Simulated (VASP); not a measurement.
**Geometry relaxation, with input and output: Li₃YSb₂ (part 1 of 7)**

The run: geometry relaxation of Li₃YSb₂ (slab, 12 atoms in the cell). Method and program: Kohn-Sham DFT of a periodic cell, PBE with dDsC, VASP PAW PBE potentials, recommended, no spin polarisation (VASP 6.6.1).

The structure derives from a Materials Project entry. It belongs to a series of runs on one base structure; here: the (0 0 1) slab of Li3YSb2, cut from the database cell, not relaxed.

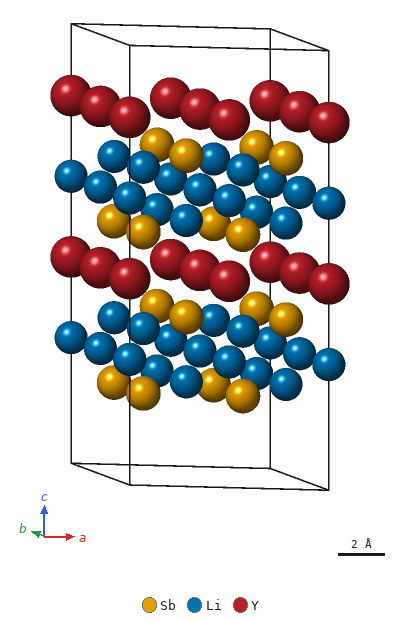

The structure as given in the input (spheres-only view of the 2 × 2 repeat of the cell, with the vacuum cut short, seen slightly off an axis).

**INCAR**
```
SYSTEM = Li3YSb2
PREC = Accurate ; ENCUT = 520
EDIFF = 1E-6 ; ISMEAR = 0
SIGMA = 0.05 ; LREAL = .False.
LASPH = .True. ; NELM = 60
ALGO = Normal ; ISIF = 2
LWAVE = .False. ; LCHARG = .False.
LDIPOL = .True. ; IDIPOL = 3
DIPOL = 0.5 0.5 0.489 ; GGA = PE
IVDW = 4 ; IBRION = 2
NSW = 60 ; EDIFFG = -0.005
```

**KPOINTS**
```
Automatic mesh
0
Gamma
  7 7 1
  0 0 0
```

**POSCAR**
```
Li3YSb2
1.0
    4.5314839694      0.0000000000      0.0000000000
   -2.2657419847      3.9243802343      0.0000000000
    0.0000000000      0.0000000000     27.5833007579
Sb Li Y
4 6 2
Selective dynamics
Direct
    0.3333333300      0.6666666600      0.2719036444  F F F
    0.6666666700      0.3333333400      0.4025782140  F F F
    0.3333333300      0.6666666600      0.5324739287  T T T
    0.6666666700      0.3333333400      0.6631484983  T T T
    0.6666666700      0.3333333400      0.2978918718  F F F
    0.0000000000      0.0000000000      0.3372409292  F F F
    0.3333333300      0.6666666600      0.3765899866  F F F
    0.6666666700      0.3333333400      0.5584621561  T T T
    0.0000000000      0.0000000000      0.5978112135  T T T
    0.3333333300      0.6666666600      0.6371602709  T T T
    0.0000000000      0.0000000000      0.4675260713  F F F
    0.0000000000      0.0000000000      0.7280963556  T T T
```

Hardware: 1 thread of Intel Xeon (Granite Rapids), 64 GiB of memory available, shared host.

Run as:
```bash
cat potpaw_PBE.64/Sb/POTCAR potpaw_PBE.64/Li_sv/POTCAR potpaw_PBE.64/Y_sv/POTCAR > POTCAR
mpirun -np 1 vasp_std > vasp.out
```

**OSZICAR**
```
N       E                     dE             d eps       ncg     rms          rms(c)
DAV:   1     0.423297138149E+03    0.42330E+03   -0.25392E+04   656   0.141E+03
DAV:   2     0.819917407678E+01   -0.41510E+03   -0.40456E+03   686   0.360E+02
DAV:   3    -0.390604727454E+02   -0.47260E+02   -0.46718E+02   860   0.899E+01
DAV:   4    -0.514173561330E+02   -0.12357E+02   -0.12297E+02  1184   0.436E+01
DAV:   5    -0.539274779416E+02   -0.25101E+01   -0.25087E+01   984   0.188E+01    0.237E+01
DAV:   6    -0.138124486707E+03   -0.84197E+02   -0.76269E+02  1019   0.524E+01    0.463E+01
DAV:   7    -0.412543041077E+02    0.96870E+02   -0.33836E+02   851   0.355E+01    0.296E+01
DAV:   8    -0.484292827493E+02   -0.71750E+01   -0.51377E+01   928   0.147E+01    0.264E+01
DAV:   9    -0.483056852803E+02    0.12360E+00   -0.79768E+00  1024   0.503E+00    0.251E+01
DAV:  10    -0.907051161783E+02   -0.42399E+02   -0.14546E+02   817   0.171E+01    0.291E+01
DAV:  11    -0.734427610590E+02    0.17262E+02   -0.17441E+02   891   0.219E+01    0.199E+01
DAV:  12    -0.873575405439E+02   -0.13915E+02   -0.59181E+01   808   0.126E+01    0.229E+01
DAV:  13    -0.945871523901E+02   -0.72296E+01   -0.97299E+00   832   0.703E+00    0.294E+01
DAV:  14    -0.114113229174E+03   -0.19526E+02   -0.11643E+01  1024   0.618E+00    0.364E+01
DAV:  15    -0.138492769792E+03   -0.24380E+02   -0.15606E+01   792   0.494E+00    0.459E+01
DAV:  16    -0.117697820983E+03    0.20795E+02   -0.32209E+01   800   0.567E+00    0.406E+01
DAV:  17    -0.138710805721E+03   -0.21013E+02   -0.19628E+00   736   0.356E+00    0.436E+01
DAV:  18    -0.154953808787E+03   -0.16243E+02   -0.41392E+00   824   0.290E+00    0.486E+01
DAV:  19    -0.172799035818E+03   -0.17845E+02   -0.14080E+00   800   0.248E+00    0.534E+01
DAV:  20    -0.190921448619E+03   -0.18122E+02   -0.49270E-01   824   0.181E+00    0.568E+01
DAV:  21    -0.192546775637E+03   -0.16253E+01   -0.56555E-02  1136   0.677E-01    0.572E+01
DAV:  22    -0.189058179885E+03    0.34886E+01   -0.24736E-02   808   0.343E-01    0.568E+01
DAV:  23    -0.179778408616E+03    0.92798E+01   -0.95295E-02   712   0.691E-01    0.558E+01
DAV:  24    -0.168153650485E+03    0.11625E+02   -0.14119E-01   752   0.966E-01    0.554E+01
DAV:  25    -0.772870667309E+02    0.90867E+02   -0.49842E+01   785   0.643E+00    0.486E+01
DAV:  26    -0.660204810249E+02    0.11267E+02   -0.36634E+01   912   0.896E+00    0.425E+01
DAV:  27    -0.578720009394E+02    0.81485E+01   -0.38255E+00   776   0.334E+00    0.389E+01
DAV:  28    -0.517028363670E+02    0.61692E+01   -0.64735E+00   819   0.331E+00    0.343E+01
DAV:  29    -0.520108281768E+02   -0.30799E+00   -0.19565E+01   775   0.570E+00    0.286E+01
DAV:  30    -0.521347484745E+02   -0.12392E+00   -0.15150E+00   814   0.270E+00    0.289E+01
DAV:  31    -0.526508075198E+02   -0.51606E+00   -0.25781E-01   809   0.116E+00    0.280E+01
DAV:  32    -0.521749279398E+02    0.47588E+00   -0.71377E-02   832   0.665E-01    0.281E+01
DAV:  33    -0.516559155503E+02    0.51901E+00   -0.10426E-01   679   0.752E-01    0.281E+01
DAV:  34    -0.498338656106E+02    0.18220E+01   -0.73304E+00   702   0.415E+00    0.284E+01
DAV:  35    -0.501649746063E+02   -0.33111E+00   -0.17739E+00   851   0.193E+00    0.275E+01
DAV:  36    -0.503558589042E+02   -0.19088E+00   -0.13688E-01   804   0.891E-01    0.276E+01
DAV:  37    -0.494501130662E+02    0.90575E+00   -0.16554E+00   720   0.238E+00    0.255E+01
DAV:  38    -0.495121474235E+02   -0.62034E-01   -0.15635E-01   758   0.964E-01    0.246E+01
DAV:  39    -0.493944070930E+02    0.11774E+00   -0.35147E-02   784   0.507E-01    0.244E+01
DAV:  40    -0.495243746335E+02   -0.12997E+00   -0.29341E-02   647   0.416E-01    0.244E+01
DAV:  41    -0.493929153750E+02    0.13146E+00   -0.55577E-02   710   0.563E-01    0.235E+01
DAV:  42    -0.523272010147E+02   -0.29343E+01   -0.61875E+00   701   0.245E+00    0.303E+01
DAV:  43    -0.509820802961E+02    0.13451E+01   -0.13846E+00   677   0.814E-01    0.277E+01
DAV:  44    -0.511943590591E+02   -0.21228E+00   -0.27435E-02   849   0.244E-01    0.279E+01
DAV:  45    -0.519800604363E+02   -0.78570E+00   -0.29834E-01   700   0.529E-01    0.286E+01
DAV:  46    -0.534307263922E+02   -0.14507E+01   -0.41006E-01   734   0.843E-01    0.290E+01
DAV:  47    -0.606397221622E+02   -0.72090E+01   -0.18985E+00   779   0.245E+00    0.271E+01
DAV:  48    -0.528390674238E+02    0.78007E+01   -0.10830E+00   771   0.294E+00    0.211E+01
DAV:  49    -0.517282874345E+02    0.11108E+01   -0.84835E-01   856   0.168E+00    0.181E+01
DAV:  50    -0.476767923296E+02    0.40515E+01   -0.11385E+01   740   0.316E+00    0.121E+01
DAV:  51    -0.513953952105E+02   -0.37186E+01   -0.26002E+01   721   0.753E+00    0.101E+01
DAV:  52    -0.523213575006E+02   -0.92596E+00   -0.12085E+00   800   0.264E+00    0.113E+01
DAV:  53    -0.501948996568E+02    0.21265E+01   -0.12389E+00   718   0.129E+00    0.105E+01
DAV:  54    -0.497419513370E+02    0.45295E+00   -0.65493E-02   920   0.513E-01    0.102E+01
DAV:  55    -0.497263372856E+02    0.15614E-01   -0.68288E-03  1008   0.199E-01    0.102E+01
DAV:  56    -0.488081434418E+02    0.91819E+00   -0.53485E-01   718   0.169E+00    0.989E+00
DAV:  57    -0.481961160070E+02    0.61203E+00   -0.98712E-01   870   0.943E-01    0.932E+00
DAV:  58    -0.484275829806E+02   -0.23147E+00   -0.75390E-02   798   0.489E-01    0.931E+00
DAV:  59    -0.484914859049E+02   -0.63903E-01   -0.11716E-02   808   0.235E-01    0.934E+00
DAV:  60    -0.478915809008E+02    0.59991E+00   -0.96290E-01   751   0.133E+00
   1 F= -.49340925E+02 E0= -.49335957E+02  d E =-.493409E+02
       N       E                     dE             d eps       ncg     rms          rms(c)
DAV:   1    -0.158747736660E+04   -0.15390E+04   -0.13597E+04   766   0.246E+02    0.242E+02
DAV:   2    -0.166003740492E+04   -0.72560E+02   -0.44993E+04  1139   0.554E+02    0.437E+02
DAV:   3    -0.458304246123E+03    0.12017E+04   -0.53288E+03  1003   0.302E+02    0.100E+02
DAV:   4    -0.135531856952E+03    0.32277E+03   -0.55361E+03  1105   0.265E+02    0.738E+01
DAV:   5    -0.105206983493E+03    0.30325E+02   -0.11243E+03   939   0.122E+02    0.743E+01
DAV:   6    -0.947185939076E+02    0.10488E+02   -0.37287E+02   952   0.560E+01    0.694E+01
DAV:   7    -0.807499105603E+02    0.13969E+02   -0.59518E+01   904   0.272E+01    0.662E+01
DAV:   8    -0.735541686265E+02    0.71957E+01   -0.28558E+01  1064   0.107E+01    0.610E+01
DAV:   9    -0.686441344543E+02    0.49100E+01   -0.12539E+01   859   0.779E+00    0.591E+01
DAV:  10    -0.638796009724E+02    0.47645E+01   -0.45477E+00   864   0.449E+00    0.526E+01
DAV:  11    -0.571212551042E+02    0.67583E+01   -0.67253E+00   816   0.430E+00    0.461E+01
DAV:  12    -0.547584320705E+02    0.23628E+01   -0.75979E+00   888   0.541E+00    0.397E+01
DAV:  13    -0.502298230398E+02    0.45286E+01   -0.26280E+01   928   0.967E+00    0.232E+01
DAV:  14    -0.510670756088E+02   -0.83725E+00   -0.48713E+01   952   0.101E+01    0.165E+01
DAV:  15    -0.514131977489E+02   -0.34612E+00   -0.34617E+00   891   0.433E+00    0.144E+01
DAV:  16    -0.512354378084E+02    0.17776E+00   -0.86931E-01   872   0.188E+00    0.147E+01
DAV:  17    -0.511377612818E+02    0.97677E-01   -0.78367E-02   952   0.867E-01    0.154E+01
DAV:  18    -0.511309229484E+02    0.68383E-02   -0.11821E-02   864   0.320E-01    0.152E+01
DAV:  19    -0.509972175089E+02    0.13371E+00   -0.53043E-02   864   0.684E-01    0.143E+01
DAV:  20    -0.511070636815E+02   -0.10985E+00   -0.26829E+01   875   0.685E+00    0.169E+01
DAV:  21    -0.502205857793E+02    0.88648E+00   -0.13043E+00   766   0.239E+00    0.168E+01
DAV:  22    -0.501353503533E+02    0.85235E-01   -0.62607E-02   907   0.677E-01    0.163E+01
DAV:  23    -0.492981104576E+02    0.83724E+00   -0.49191E+00   878   0.264E+00    0.126E+01
DAV:  24    -0.495193358435E+02   -0.22123E+00   -0.16925E+00   731   0.165E+00    0.145E+01
DAV:  25    -0.490601833088E+02    0.45915E+00   -0.26635E-01   719   0.100E+00    0.137E+01
DAV:  26    -0.485725754835E+02    0.48761E+00   -0.45140E-01   851   0.148E+00    0.120E+01
DAV:  27    -0.490028583357E+02   -0.43028E+00   -0.19838E+00   779   0.156E+00    0.133E+01
DAV:  28    -0.481018577916E+02    0.90100E+00   -0.38007E+00   888   0.202E+00    0.816E+00
DAV:  29    -0.479228277925E+02    0.17903E+00   -0.31390E-01   712   0.133E+00    0.804E+00
DAV:  30    -0.479842105306E+02   -0.61383E-01   -0.10242E+00   968   0.126E+00    0.554E+00
DAV:  31    -0.479721661393E+02    0.12044E-01   -0.28634E-02   736   0.449E-01    0.551E+00
DAV:  32    -0.477909936907E+02    0.18117E+00   -0.12271E-01   800   0.901E-01    0.480E+00
DAV:  33    -0.475455442984E+02    0.24545E+00   -0.16402E-01   792   0.110E+00    0.426E+00
DAV:  34    -0.473734021738E+02    0.17214E+00   -0.17863E-01   800   0.108E+00    0.369E+00
DAV:  35    -0.472789413260E+02    0.94461E-01   -0.74556E-02   848   0.750E-01    0.341E+00
DAV:  36    -0.471006344181E+02    0.17831E+00   -0.44644E-01   835   0.114E+00    0.363E+00
DAV:  37    -0.470190364260E+02    0.81598E-01   -0.29067E-01   776   0.155E+00    0.328E+00
DAV:  38    -0.470023629651E+02    0.16673E-01   -0.18895E-01   888   0.115E+00    0.389E+00
DAV:  39    -0.469781324646E+02    0.24231E-01   -0.11012E-01   848   0.721E-01    0.310E+00
DAV:  40    -0.470022390620E+02   -0.24107E-01   -0.16708E-01   936   0.655E-01    0.441E+00
DAV:  41    -0.469906417785E+02    0.11597E-01   -0.90275E-03   816   0.267E-01    0.435E+00
DAV:  42    -0.470009271065E+02   -0.10285E-01   -0.89314E-03   819   0.219E-01    0.475E+00
DAV:  43    -0.470410620374E+02   -0.40135E-01   -0.63778E-02   702   0.585E-01    0.510E+00
DAV:  44    -0.470873928356E+02   -0.46331E-01   -0.12394E-01   840   0.909E-01    0.514E+00
DAV:  45    -0.470421587230E+02    0.45234E-01   -0.32291E-02   827   0.400E-01    0.464E+00
DAV:  46    -0.470046816637E+02    0.37477E-01   -0.35874E-02   832   0.385E-01    0.382E+00
DAV:  47    -0.470116420763E+02   -0.69604E-02   -0.30927E-01   816   0.141E+00    0.269E+00
DAV:  48    -0.469456997829E+02    0.65942E-01   -0.91000E-02   706   0.106E+00    0.222E+00
DAV:  49    -0.469374203735E+02    0.82794E-02   -0.27904E-02   816   0.437E-01    0.235E+00
DAV:  50    -0.469267982817E+02    0.10622E-01   -0.15819E-02   976   0.319E-01    0.246E+00
DAV:  51    -0.469186559392E+02    0.81423E-02   -0.81590E-02   792   0.771E-01    0.283E+00
DAV:  52    -0.469347249005E+02   -0.16069E-01   -0.40158E-02   744   0.470E-01    0.367E+00
DAV:  53    -0.469343975931E+02    0.32731E-03   -0.63954E-03   888   0.177E-01    0.351E+00
DAV:  54    -0.469269303842E+02    0.74672E-02   -0.39564E-03   734   0.191E-01    0.331E+00
DAV:  55    -0.469244926884E+02    0.24377E-02   -0.71078E-03   864   0.225E-01    0.301E+00
DAV:  56    -0.469178791923E+02    0.66135E-02   -0.10218E-02   818   0.290E-01    0.256E+00
DAV:  57    -0.469153705431E+02    0.25086E-02   -0.23585E-03   912   0.134E-01    0.242E+00
DAV:  58    -0.469113774313E+02    0.39931E-02   -0.36830E-03   848   0.123E-01    0.197E+00
DAV:  59    -0.469106695565E+02    0.70787E-03   -0.21942E-03   880   0.133E-01    0.157E+00
DAV:  60    -0.469111960812E+02   -0.52652E-03   -0.16687E-03   848   0.108E-01
   2 F= -.48371996E+02 E0= -.48361034E+02  d E =0.968929E+00
       N       E                     dE             d eps       ncg     rms          rms(c)
DAV:   1    -0.506621854208E+02   -0.37515E+01   -0.27723E+01   806   0.138E+01    0.693E+00
DAV:   2    -0.133025268048E+03   -0.82363E+02   -0.54592E+02   896   0.393E+01    0.443E+01
DAV:   3    -0.370719824739E+02    0.95953E+02   -0.36605E+02   867   0.297E+01    0.121E+01
DAV:   4    -0.457984388092E+02   -0.87265E+01   -0.75849E+01   848   0.151E+01    0.439E+00
DAV:   5    -0.475469280346E+02   -0.17485E+01   -0.17611E+01  1016   0.642E+00    0.493E+00
DAV:   6    -0.475596255980E+02   -0.12698E-01   -0.15653E+01   792   0.429E+00    0.510E+00
DAV:   7    -0.470982176163E+02    0.46141E+00   -0.42955E+00   888   0.217E+00    0.116E+00
DAV:   8    -0.472979167577E+02   -0.19970E+00   -0.18640E+00   776   0.165E+00    0.440E+00
DAV:   9    -0.473890068202E+02   -0.91090E-01   -0.87949E-02   904   0.618E-01    0.473E+00
DAV:  10    -0.474471049521E+02   -0.58098E-01   -0.32297E-02   952   0.295E-01    0.480E+00
DAV:  11    -0.472475211126E+02    0.19958E+00   -0.22481E-01   710   0.818E-01    0.430E+00
DAV:  12    -0.473207273404E+02   -0.73206E-01   -0.73407E-02   800   0.647E-01    0.450E+00
DAV:  13    -0.473156109083E+02    0.51164E-02   -0.95677E-03   840   0.252E-01    0.463E+00
DAV:  14    -0.472945957796E+02    0.21015E-01   -0.31937E-03   856   0.928E-02    0.455E+00
DAV:  15    -0.472940210835E+02    0.57470E-03   -0.22165E-03   864   0.106E-01    0.459E+00
DAV:  16    -0.472323483610E+02    0.61673E-01   -0.19100E-02   720   0.198E-01    0.448E+00
DAV:  17    -0.472274683787E+02    0.48800E-02   -0.20777E-03   832   0.107E-01    0.449E+00
DAV:  18    -0.472282750896E+02   -0.80671E-03   -0.22520E-04   928   0.385E-02    0.450E+00
DAV:  19    -0.472283479627E+02   -0.72873E-04   -0.12284E-05   728   0.112E-02    0.449E+00
DAV:  20    -0.472190283635E+02    0.93196E-02   -0.46748E-04   832   0.307E-02    0.446E+00
DAV:  21    -0.471575199565E+02    0.61508E-01   -0.19189E-02   739   0.190E-01    0.427E+00
DAV:  22    -0.471056130379E+02    0.51907E-01   -0.13058E-02   824   0.168E-01    0.410E+00
DAV:  23    -0.470510565479E+02    0.54556E-01   -0.23486E-02   856   0.177E-01    0.369E+00
DAV:  24    -0.470513791806E+02   -0.32263E-03   -0.10106E-03   825   0.750E-02    0.368E+00
DAV:  25    -0.470392251423E+02    0.12154E-01   -0.12623E-03   800   0.453E-02    0.355E+00
DAV:  26    -0.470429648560E+02   -0.37397E-02   -0.26115E-04   748   0.317E-02    0.361E+00
DAV:  27    -0.470410506317E+02    0.19142E-02   -0.28682E-04   864   0.429E-02    0.361E+00
DAV:  28    -0.469900248217E+02    0.51026E-01   -0.27712E-02   727   0.201E-01    0.282E+00
DAV:  29    -0.469837927092E+02    0.62321E-02   -0.17329E-03   784   0.829E-02    0.268E+00
DAV:  30    -0.469839000227E+02   -0.10731E-03   -0.14915E-04   888   0.311E-02    0.268E+00
DAV:  31    -0.469838058767E+02    0.94146E-04   -0.61573E-06   704   0.740E-03    0.268E+00
DAV:  32    -0.469812222058E+02    0.25837E-02   -0.17357E-04   736   0.196E-02    0.260E+00
DAV:  33    -0.469568311727E+02    0.24391E-01   -0.21449E-02   779   0.168E-01    0.176E+00
DAV:  34    -0.469607098721E+02   -0.38787E-02   -0.25878E-03   803   0.741E-02    0.199E+00
DAV:  35    -0.469568542258E+02    0.38556E-02   -0.81814E-04   720   0.615E-02    0.186E+00
DAV:  36    -0.469476220971E+02    0.92321E-02   -0.65259E-03   728   0.202E-01    0.162E+00
DAV:  37    -0.469506319246E+02   -0.30098E-02   -0.32210E-03   872   0.110E-01    0.182E+00
DAV:  38    -0.469498122700E+02    0.81965E-03   -0.24161E-04   848   0.412E-02    0.175E+00
DAV:  39    -0.469519319589E+02   -0.21197E-02   -0.30038E-04   736   0.265E-02    0.183E+00
DAV:  40    -0.469444636173E+02    0.74683E-02   -0.52285E-03   766   0.108E-01    0.133E+00
DAV:  41    -0.469436011824E+02    0.86243E-03   -0.41324E-04   760   0.783E-02    0.120E+00
DAV:  42    -0.469407894148E+02    0.28118E-02   -0.14945E-03   896   0.583E-02    0.104E+00
DAV:  43    -0.469401138984E+02    0.67552E-03   -0.31933E-04   928   0.403E-02    0.102E+00
DAV:  44    -0.469389488456E+02    0.11651E-02   -0.11527E-03   896   0.503E-02    0.100E+00
DAV:  45    -0.469389026740E+02    0.46172E-04   -0.68234E-05   816   0.220E-02    0.101E+00
DAV:  46    -0.469387521244E+02    0.15055E-03   -0.37714E-05   672   0.139E-02    0.979E-01
DAV:  47    -0.469661379354E+02   -0.27386E-01   -0.34912E-01   722   0.756E-01    0.251E+00
DAV:  48    -0.469735425093E+02   -0.74046E-02   -0.11205E-02   824   0.257E-01    0.266E+00
DAV:  49    -0.469782517816E+02   -0.47093E-02   -0.11914E-03  1072   0.740E-02    0.278E+00
DAV:  50    -0.469937481170E+02   -0.15496E-01   -0.52501E-03   800   0.108E-01    0.315E+00
DAV:  51    -0.469931072266E+02    0.64089E-03   -0.23134E-04   824   0.435E-02    0.313E+00
DAV:  52    -0.469895065565E+02    0.36007E-02   -0.59246E-04   707   0.521E-02    0.298E+00
DAV:  53    -0.469848616744E+02    0.46449E-02   -0.42191E-03   673   0.129E-01    0.269E+00
DAV:  54    -0.469870523862E+02   -0.21907E-02   -0.30634E-03   683   0.115E-01    0.278E+00
DAV:  55    -0.469879180913E+02   -0.86571E-03   -0.38149E-03   768   0.174E-01    0.257E+00
DAV:  56    -0.469729190807E+02    0.14999E-01   -0.66771E-03   774   0.157E-01    0.199E+00
DAV:  57    -0.469829852501E+02   -0.10066E-01   -0.36536E-03   779   0.131E-01    0.240E+00
DAV:  58    -0.469853352098E+02   -0.23500E-02   -0.51588E-04   952   0.486E-02    0.248E+00
DAV:  59    -0.469670462633E+02    0.18289E-01   -0.94973E-03   824   0.155E-01    0.186E+00
DAV:  60    -0.469638363975E+02    0.32099E-02   -0.90895E-04   880   0.756E-02
   3 F= -.48425178E+02 E0= -.48418673E+02  d E =0.915747E+00
       N       E                     dE             d eps       ncg     rms          rms(c)
DAV:   1    -0.333343411580E+03   -0.28638E+03   -0.22542E+03   910   0.699E+01    0.807E+01
DAV:   2    -0.224949555216E+04   -0.19162E+04   -0.43966E+04   997   0.271E+02    0.106E+02
DAV:   3    -0.328490484331E+03    0.19210E+04   -0.59622E+03   986   0.277E+02    0.116E+02
DAV:   4    -0.174411843913E+03    0.15408E+03   -0.85868E+02   883   0.116E+02    0.615E+01
DAV:   5    -0.402730840627E+02    0.13414E+03   -0.13243E+03  1168   0.574E+01    0.323E+01
DAV:   6    -0.694153611357E+02   -0.29142E+02   -0.38808E+02   907   0.574E+01    0.215E+01
DAV:   7    -0.689576084594E+02    0.45775E+00   -0.32271E+01   984   0.192E+01    0.172E+01
DAV:   8    -0.671055955317E+02    0.18520E+01   -0.65314E+00  1080   0.770E+00    0.172E+01
DAV:   9    -0.709935460973E+02   -0.38880E+01   -0.14662E+01   840   0.614E+00    0.219E+01
DAV:  10    -0.718527904870E+02   -0.85924E+00   -0.64361E-01   896   0.203E+00    0.229E+01
DAV:  11    -0.730885328131E+02   -0.12357E+01   -0.28037E-01   920   0.185E+00    0.226E+01
DAV:  12    -0.633797200050E+02    0.97088E+01   -0.52992E+00   864   0.598E+00    0.199E+01
DAV:  13    -0.576397772303E+02    0.57399E+01   -0.13299E+01   912   0.532E+00    0.174E+01
DAV:  14    -0.574514544192E+02    0.18832E+00   -0.45127E-01   744   0.198E+00    0.176E+01
DAV:  15    -0.562183288321E+02    0.12331E+01   -0.37127E-01   848   0.143E+00    0.161E+01
```

Time and hardware: the VASP run behind this (12 atoms in its input) needed 73 min on one MPI rank of Intel Xeon 6975P-C (Granite Rapids). The machine was shared with other jobs, which can slow a run.
